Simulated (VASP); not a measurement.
# A vacancy on the Ni site in a supercell of NiGe, part 2 of 4

How easily does a vacancy on the Ni site form in NiGe? The host is relaxed first, then a supercell is run with and without the defect. The start is a cell from a database of measured crystal structures.

VASP 6.6.1, plane waves and PAW; the level of theory is named at each step.

So far. Step 2 (Relaxing the host crystal): The run ended after 11 ionic steps, 0.016 eV below its first step, once forces and stress met EDIFFG = -0.02.

### 3. The perfect supercell

Level of this step: r2SCAN, spin-polarised from a ferromagnetic start; plane waves and PAW (Ge, Ni) (VASP).

System of this step: NiGe. It takes space group Pnma (No. 62, orthorhombic). Conventional cell: a = 5.387 Å, b = 3.379 Å, c = 5.824 Å, α = 90.00°, β = 90.00°, γ = 90.00°. Ge has 6 Ni at 2.32 to 2.50 Å nearest. Nearest to Ni lie 6 Ge at 2.32 to 2.50 Å. Farther neighbours are not listed.

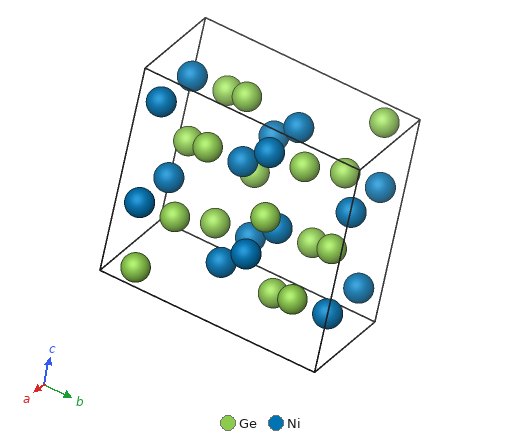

The cell of this step (germanium green, nickel blue).

The same cell, mesh and cutoff without the defect give the energy to subtract and, in a gapped host, the band edges to count from, so that most errors cancel.

INCAR reads:

```
SYSTEM = NiGe
PREC = Normal
ENCUT = 300
EDIFF = 1E-05
NELM = 120
ISMEAR = 1
SIGMA = 0.2
LREAL = Auto
ALGO = Normal
METAGGA = R2SCAN
LASPH = .TRUE.
NBANDS = 136
ISPIN = 2
MAGMOM = 0 0 0 0 0 0 0 0 0 0 0 0 0 0 0 0 1 1 1 1 1 1 1 1 1 1 1 1 1 1 1 1
LMAXMIX = 4
LORBIT = 11
LWAVE = .FALSE.
LCHARG = .FALSE.
KPAR = 4
```

POSCAR reads:

```
NiGe
1.0
   -5.3873142646      3.3790111528      5.8243788237
    5.3873142646     -3.3790111528      5.8243788237
    5.3873142646      3.3790111528     -5.8243788237
Ge Ni
16 16
Direct
    0.8332732723      0.6130089147      0.5297356423
    0.3332732723      0.1130089147      0.5297356423
    0.3332732723      0.6130089147      0.0297356423
    0.8332732723      0.1130089146      0.0297356423
    0.1667267277      0.3869910854      0.4702643576
    0.6667267277      0.8869910854      0.4702643576
    0.6667267277      0.3869910854      0.9702643576
    0.1667267277      0.8869910854      0.9702643577
    0.3332732723      0.3035376300      0.2202643576
    0.8332732723      0.8035376300      0.2202643576
    0.8332732723      0.3035376300      0.7202643576
    0.3332732723      0.8035376300      0.7202643576
    0.6667267277      0.6964623700      0.7797356423
    0.1667267277      0.1964623701      0.7797356423
    0.1667267277      0.6964623700      0.2797356424
    0.6667267277      0.1964623701      0.2797356424
    0.5294335742      0.4026463575      0.6232127832
    0.0294335742      0.9026463574      0.6232127832
    0.0294335742      0.4026463575      0.1232127833
    0.5294335742      0.9026463574      0.1232127833
    0.4705664258      0.5973536425      0.3767872167
    0.9705664258      0.0973536426      0.3767872167
    0.9705664258      0.5973536426      0.8767872168
    0.4705664258      0.0973536426      0.8767872168
    0.5294335742      0.4062207910      0.1267872167
    0.0294335742      0.9062207910      0.1267872167
    0.0294335742      0.4062207909      0.6267872167
    0.5294335742      0.9062207910      0.6267872167
    0.4705664258      0.5937792090      0.8732127832
    0.9705664258      0.0937792091      0.8732127832
    0.9705664258      0.5937792090      0.3732127833
    0.4705664258      0.0937792091      0.3732127833
```

KPOINTS reads:

```
Automatic mesh
0
Gamma
4 4 4
0 0 0
```

Potentials, in the order of the species: Ge and Ni (PBE family, release 64).

The run is started by

```console
$ mpirun -np 4 vasp_std
```

Output:

```text
[banner, memory and clock lines left out]
running    4 mpi-ranks, on    1 nodes
 distrk:  each k-point on    1 cores,    4 groups
 distr:  one band on    1 cores,    1 groups

 POSCAR found type information on POSCAR GeNi
 POSCAR found :  2 types and      32 ions
 [... a notice as in an earlier step ...]

 LDA part: xc-table for (None), standard interpolation
 POSCAR, INCAR and KPOINTS ok, starting setup
 FFT: planning ... GRIDC
 FFT: planning ... GRID_SOFT
 FFT: planning ... GRID
 WAVECAR not read
 entering main loop
       N       E                     dE             d eps       ncg     rms          rms(c)
DAV:   1     0.114218607442E+04    0.11422E+04   -0.67872E+04  9792   0.128E+03
DAV:   2    -0.291646623495E+03   -0.14338E+04   -0.13780E+04  9792   0.348E+02
DAV:   3    -0.452829121113E+03   -0.16118E+03   -0.15000E+03 10432   0.134E+02
DAV:   4    -0.461571532496E+03   -0.87424E+01   -0.85194E+01 11480   0.298E+01
DAV:   5    -0.461868118535E+03   -0.29659E+00   -0.29533E+00 11992   0.497E+00    0.466E+01
DAV:   6    -0.469228777518E+03   -0.73607E+01   -0.52475E+02 11536   0.155E+02    0.643E+01
DAV:   7    -0.419545567028E+03    0.49683E+02   -0.12774E+02 11432   0.900E+01    0.130E+01
DAV:   8    -0.421762880720E+03   -0.22173E+01   -0.34714E+01 13400   0.248E+01    0.921E+00
DAV:   9    -0.421478223376E+03    0.28466E+00   -0.30985E+00 11512   0.108E+01    0.311E+00
DAV:  10    -0.421549136079E+03   -0.70913E-01   -0.34867E-01 12984   0.315E+00    0.137E+00
DAV:  11    -0.421571646534E+03   -0.22510E-01   -0.97270E-02 14008   0.210E+00    0.504E-01
DAV:  12    -0.421577792084E+03   -0.61456E-02   -0.22122E-02 10936   0.903E-01    0.213E-01
DAV:  13    -0.421578995095E+03   -0.12030E-02   -0.32720E-03 10600   0.226E-01    0.113E-01
DAV:  14    -0.421579073318E+03   -0.78223E-04   -0.34895E-04 12408   0.747E-02    0.525E-02
DAV:  15    -0.421579054815E+03    0.18503E-04   -0.82173E-05  9792   0.323E-02    0.161E-02
DAV:  16    -0.421579048049E+03    0.67655E-05   -0.14401E-05  6568   0.169E-02
   1 F= -.42157905E+03 E0= -.42158617E+03  d E =0.213695E-01  mag=     0.0039
```

Elapsed: 8 min, on 4 MPI ranks of Intel Xeon 6975P-C (Granite Rapids), shared host; peak memory 2.9 GiB.

From OUTCAR (step 3):

```text
  LATTYP: Found a body centered orthorhombic cell.
 ALAT       =     6.7580223056
 B/A-ratio  =     1.5943463993
 C/A-ratio  =     1.7236932819

 Found     18 irreducible k-points:

   k-points           NKPTS =     18   k-points in BZ     NKDIM =     18   number of bands    NBANDS=    136

   dimension x,y,z NGX =    40 NGY =   40 NGZ =   40
   dimension x,y,z NGXF=    80 NGYF=   80 NGZF=   80

   ENCUT  =  300.0 eV  22.05 Ry    4.70 a.u.  12.18 12.18 12.18*2*pi/ulx,y,z

   NELECT =     224.0000    total number of electrons

 E-fermi :   7.9303

 spin component 1
 k-point     1 :       0.0000    0.0000    0.0000
  band No.  band energies     occupation
    ...
    106       6.6748      1.00000
    107       6.7962      1.00000
    108       6.7963      1.00000
    109       6.8694      1.00000
    110       7.3002      1.00004
    111       8.1924     -0.03446
    112       8.1924     -0.03446
    113       8.2430     -0.02476
    114       8.2430     -0.02476
    115       8.2431     -0.02473
    ...

 k-point     2 :       0.2500    0.0000    0.0000
  band No.  band energies     occupation
    ...
    107       6.7521      1.00000
    108       6.7522      1.00000
    109       6.7803      1.00000
    110       6.9579      1.00000
    111       7.7230      1.02853
    112       8.2485     -0.02348
    113       8.2486     -0.02346
    114       8.5209     -0.00012
    115       8.7225     -0.00000
    116       8.7226     -0.00000
    ...

 k-point     3 :       0.5000    0.0000    0.0000
  band No.  band energies     occupation
    ...
    110       7.4504      1.00179
    111       7.4506      1.00180
    112       7.4506      1.00180
    113       7.8040      0.93376
    114       7.8040      0.93376
    115       8.4961     -0.00024
    116       8.4961     -0.00024
    117       8.4962     -0.00024
    118       8.4962     -0.00024
    119       9.4119     -0.00000
    ...

 k-point     4 :       0.0000    0.2500   -0.0000
  band No.  band energies     occupation
    ...
    107       6.5121      1.00000
    108       6.6431      1.00000
    109       6.9465      1.00000
    110       7.7226      1.02870
    111       7.8841      0.69016
    112       8.1629     -0.03482
    113       8.1630     -0.03482
    114       8.1938     -0.03430
    115       8.1938     -0.03429
    116       8.5275     -0.00010
    ...

  Total       -0.6681536      4.2481891     -0.6325615      0.0000000      0.0000000      0.0000000
  in kB       -2.5241512     16.0488115     -2.3896914      0.0000000      0.0000000      0.0000000
  external PRESSURE =       3.7116563 kB  Pullay stress =       0.0000000 kB

  energy-cutoff  :      300.00
  volume of cell :      424.10
      direct lattice vectors                 reciprocal lattice vectors
    -5.387314265  3.379011153  5.824378824     0.000000000  0.147972285  0.085846064
     5.387314265 -3.379011153  5.824378824     0.092810624  0.000000000  0.085846064
     5.387314265  3.379011153 -5.824378824     0.092810624  0.147972285  0.000000000

 POSITION                                       TOTAL-FORCE (eV/Angst)
 -----------------------------------------------------------------------------------
      1.66722      2.53426      5.33831        -0.028392      0.000000      0.012524
      1.66722      2.53426     -0.48606        -0.028392      0.000000      0.012524
      1.66722     -0.84475      5.33831        -0.028392      0.000000      0.012524
     -3.72010      2.53426      5.33831        -0.028392      0.000000      0.012524
      3.72010      0.84475      0.48606         0.028392     -0.000000     -0.012524
      3.72010      0.84475      6.31044         0.028392     -0.000000     -0.012524
      3.72010      4.22376      0.48606         0.028392     -0.000000     -0.012524
      9.10741      0.84475      0.48606         0.028392     -0.000000     -0.012524
      1.02644      0.84475      2.42612         0.028392      0.000000      0.012524
      1.02644      0.84475      8.25050         0.028392      0.000000      0.012524
      1.02644      4.22376      2.42612         0.028392      0.000000      0.012524
      6.41375      0.84475      2.42612         0.028392      0.000000      0.012524
      4.36088      2.53426      3.39825        -0.028392     -0.000000     -0.012524
      4.36088      2.53426     -2.42612        -0.028392     -0.000000     -0.012524
      4.36088     -0.84475      3.39825        -0.028392     -0.000000     -0.012524
     -1.02644      2.53426      3.39825        -0.028392     -0.000000     -0.012524
      2.67440      2.53426      1.79896        -0.045479     -0.000000      0.000356
      8.06171     -0.84475      1.79896        -0.045479     -0.000000      0.000356
      2.67440     -0.84475      1.79896        -0.045479     -0.000000      0.000356
      2.67440     -0.84475      7.62334        -0.045479      0.000000      0.000356
      2.71291      0.84475      4.02542         0.045479      0.000000     -0.000356
     -2.67440      4.22376      4.02542         0.045479      0.000000     -0.000356
      2.71291      4.22376      4.02542         0.045479      0.000000     -0.000356
      2.71291      4.22376     -1.79896         0.045479      0.000000     -0.000356
      0.01926      0.84475      4.71115         0.045479      0.000000      0.000356
      5.40657     -2.53426      4.71115         0.045479      0.000000      0.000356
      5.40657      0.84475     -1.11323         0.045479      0.000000      0.000356
      5.40657      0.84475      4.71115         0.045479      0.000000      0.000356
      5.36806      2.53426      1.11323        -0.045479     -0.000000     -0.000356
     -0.01926      5.91327      1.11323        -0.045479     -0.000000     -0.000356
     -0.01926      2.53426      6.93761        -0.045479     -0.000000     -0.000356
     -0.01926      2.53426      1.11323        -0.045479     -0.000000     -0.000356
 -----------------------------------------------------------------------------------
    total drift:                               -0.000000      0.000000     -0.000000

  FREE ENERGIE OF THE ION-ELECTRON SYSTEM (eV)
  ---------------------------------------------------
  free  energy   TOTEN  =      -421.5790480494 eV

  energy  without entropy=     -421.6004175438  energy(sigma->0) =     -421.58617121

 total charge
# of ion       s       p       d       tot
------------------------------------------
    1        1.143   1.233   0.123   2.499
    2        1.143   1.233   0.123   2.499
    3        1.143   1.233   0.123   2.499
    4        1.143   1.233   0.123   2.499
    5        1.143   1.233   0.123   2.499
    6        1.143   1.233   0.123   2.499
    7        1.143   1.233   0.123   2.499
    8        1.143   1.233   0.123   2.499
    9        1.143   1.233   0.123   2.499
   10        1.143   1.233   0.123   2.499
   11        1.143   1.233   0.123   2.499
   12        1.143   1.233   0.123   2.499
   13        1.143   1.233   0.123   2.499
   14        1.143   1.233   0.123   2.499
   15        1.143   1.233   0.123   2.499
   16        1.143   1.233   0.123   2.499
   17        0.471   0.563   8.446   9.480
   18        0.471   0.563   8.446   9.480
   19        0.471   0.563   8.446   9.480
   20        0.471   0.563   8.446   9.480
   21        0.471   0.563   8.446   9.480
   22        0.471   0.563   8.446   9.480
   23        0.471   0.563   8.446   9.480
   24        0.471   0.563   8.446   9.480
   25        0.471   0.563   8.446   9.480
   26        0.471   0.563   8.446   9.480
   27        0.471   0.563   8.446   9.480
   28        0.471   0.563   8.446   9.480
   29        0.471   0.563   8.446   9.480
   30        0.471   0.563   8.446   9.480
   31        0.471   0.563   8.446   9.480
   32        0.471   0.563   8.446   9.480
--------------------------------------------------
tot         25.828  28.737 137.099 191.664

 magnetization (x)
# of ion       s       p       d       tot
------------------------------------------
    1       -0.000   0.000   0.000   0.000
    2       -0.000   0.000   0.000   0.000
    3       -0.000   0.000   0.000   0.000
    4       -0.000   0.000   0.000   0.000
    5       -0.000   0.000   0.000   0.000
    6       -0.000   0.000   0.000   0.000
    7       -0.000   0.000   0.000   0.000
    8       -0.000   0.000   0.000   0.000
    9       -0.000   0.000   0.000   0.000
   10       -0.000   0.000   0.000   0.000
   11       -0.000   0.000   0.000   0.000
   12       -0.000   0.000   0.000   0.000
   13       -0.000   0.000   0.000   0.000
   14       -0.000   0.000   0.000   0.000
   15       -0.000   0.000   0.000   0.000
   16       -0.000   0.000   0.000   0.000
   17        0.000   0.000  -0.000  -0.000
   18        0.000   0.000  -0.000  -0.000
   19        0.000   0.000  -0.000  -0.000
   20        0.000   0.000  -0.000  -0.000
   21        0.000   0.000  -0.000  -0.000
   22        0.000   0.000  -0.000  -0.000
   23        0.000   0.000  -0.000  -0.000
   24        0.000   0.000  -0.000  -0.000
   25        0.000   0.000  -0.000  -0.000
   26        0.000   0.000  -0.000  -0.000
   27        0.000   0.000  -0.000  -0.000
   28        0.000   0.000  -0.000  -0.000
   29        0.000   0.000  -0.000  -0.000
   30        0.000   0.000  -0.000  -0.000
   31        0.000   0.000  -0.000  -0.000
   32        0.000   0.000  -0.000  -0.000
--------------------------------------------------
tot         -0.000   0.001  -0.001  -0.000

[... 2 parts as in an earlier step ...]

[... 11 further parts left out ...]
```

This step gave:

```
electronic cycles       : 16
electrons               : 224
free energy (TOTEN)     : -421.5790 eV
energy at zero smearing : -421.5862 eV
Fermi energy            : 7.930 eV
```

The spin moment in the PAW sphere vanishes on all atoms.

The host is treated as a metal, as its relaxation found a gap under 0.3 eV or none, and only the neutral defect is run.

(Part 2 of 4 ends here.)

[Lines on the potential files, build, host, timing and source positions are cut from VASP's logs without a mark.]

[Logs are printed without paths, hosts, clocks, repeated set-up lines and the standing remarks that a program may print on its own settings, such as how far it seeks lower states.]

[Hosts, paths, dates, database ids (printed as entryN), source tags and the programs' standing remarks are cut or masked in the printed files.]

[Runs that stopped without an error message from VASP are left out.]

[In band tables of VASP the shares of atoms and orbitals are scaled to a sum of 1 inside the atoms' spheres.]
